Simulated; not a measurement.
# Na interstitial in ZnSe: how the atoms around it move

A Na interstitial in ZnSe, a crystal with space group F4̄3m: neutral, in a supercell of 55 atoms whose total spin moment was set to 1 μB. The atoms were relaxed with r²SCAN.

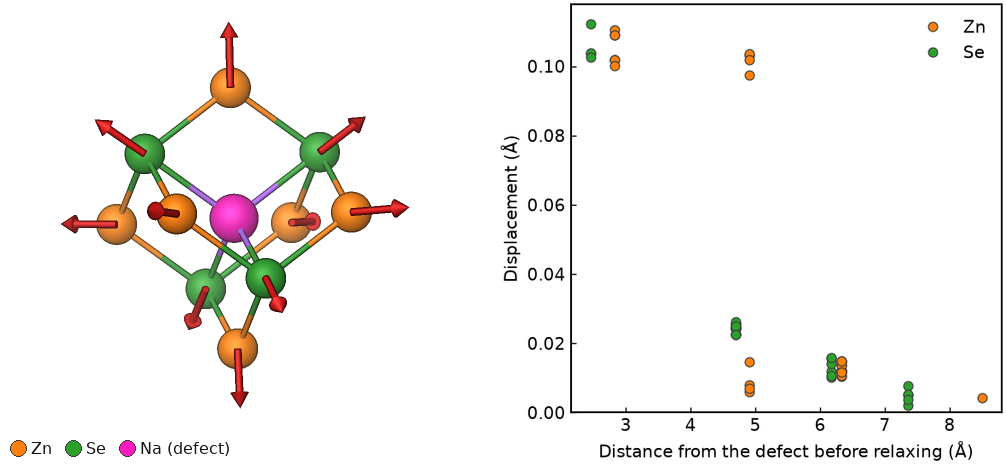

Left: the surroundings of the defect before relaxing, with arrows 13 times as long as the displacements. Right: how far each other atom moves.

The nearest neighbours of the Na atom are four Se. Their distance from it grows from 2.45 to 2.56 Å on average. The largest displacement of another atom is 0.11 Å; beyond 6.0 Å, half the shortest distance between a defect and its periodic image, no atom moves by more than 0.02 Å.

Measured cost: 18 min on 4 threads of Arm Neoverse V1, shared host (relaxation of atoms, r2SCAN, spin-polarised, NaZn27Se27, 55 atoms, k-mesh 1×1×1, cutoff 500 eV).
